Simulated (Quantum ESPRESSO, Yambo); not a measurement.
Two runs on GaAs (F-43m).

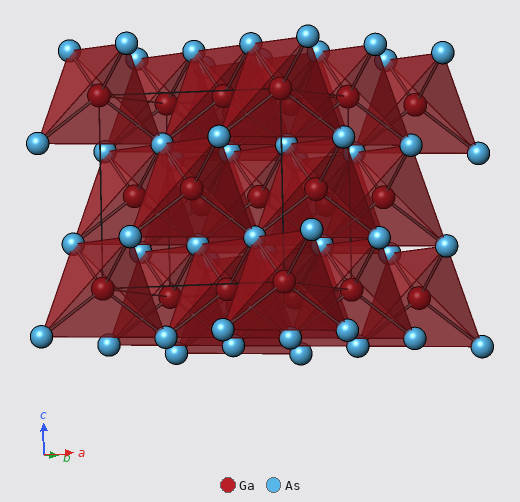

The structure (gallium red, arsenic blue). 1×2×1 conventional cells are drawn. Some periodic images of atoms are drawn too.

It takes space group F-43m (No. 216, cubic). The conventional cell has a = 5.654 Å, b = 5.654 Å, c = 5.654 Å, α = 90.00°, β = 90.00°, γ = 90.00°. Ga has 4 As at 2.45 Å nearest. Nearest to As lie 4 Ga at 2.45 Å. Farther neighbours are not listed.

```xyz
2
Lattice="0.0000 2.8269 2.8269 2.8269 0.0000 2.8269 2.8269 2.8269 0.0000" Properties=species:S:1:pos:R:3 pbc="T T T"
Ga    0.0000    0.0000    0.0000
As    1.4134    1.4134    1.4134
```

The cell and positions come from the Crystallography Open Database and are kept as given unless a step says otherwise.

The first (Yambo, G0W0 on PBE, norm-conserving files, 4×4×4 mesh, 132 bands, screening to 142.9 eV, Godby-Needs plasmon pole) moved the gap on the mesh from 0.51 eV to 1.12 eV.

**Question.** What gap does the second give (Yambo, G0W0 on PBE with spin-orbit coupling, norm-conserving files, 4×4×4 mesh, 110 bands, screening to 88.4 eV, Godby-Needs plasmon pole)?

1.08 eV, that is −0.04 eV from the first. Spin-orbit coupling splits the edge states.

In the G0W0 run levels were corrected at 1 k point alone, so a gap called «on the mesh» is the least over those, and an edge elsewhere would be missed.

The 4×4×4 mesh is coarse for this cell, which bears on the long-range parts of exchange and screening.

Measured cost of this study's runs, whether or not they are used above (GaAs, 2 atoms, cutoff 76 Ry), all on 4 MPI ranks of Arm Neoverse V2, shared host:

| program | run | level | k-mesh | bands | screening cutoff | frequencies | wall time |
| --- | --- | --- | --- | --- | --- | --- | --- |
| Quantum ESPRESSO's pw.x | SCF | PBE | 6×6×6 | – | – | – | 5.3 s |
| Quantum ESPRESSO's pw.x | states at fixed density | PBE | 4×4×4 | 132 | – | – | 7.1 s |
| Quantum ESPRESSO's pw.x | SCF | PBE, spin-orbit | 6×6×6 | – | – | – | 20 s |
| Quantum ESPRESSO's pw.x | states at fixed density | PBE, spin-orbit | 4×4×4 | 264 | – | – | 40 s |

Each time is that of one step. Some steps read the files of earlier runs, which need not all be listed here.

[Paths, hosts, dates, memory and timing lines, banners, echoed tables and standing remarks are left out of the program output.]

[Logs are printed without paths, hosts, clocks, repeated set-up lines and the standing remarks that a program may print on its own settings, such as how far it seeks lower states.]

[Runs of the session that timed out or met a known fault of the program may be left out.]

[Hosts, paths, dates, database ids (printed as entryN), source tags and the programs' standing remarks are cut or masked in the printed files.]

[This study's Quantum ESPRESSO runs used version 7.5.]
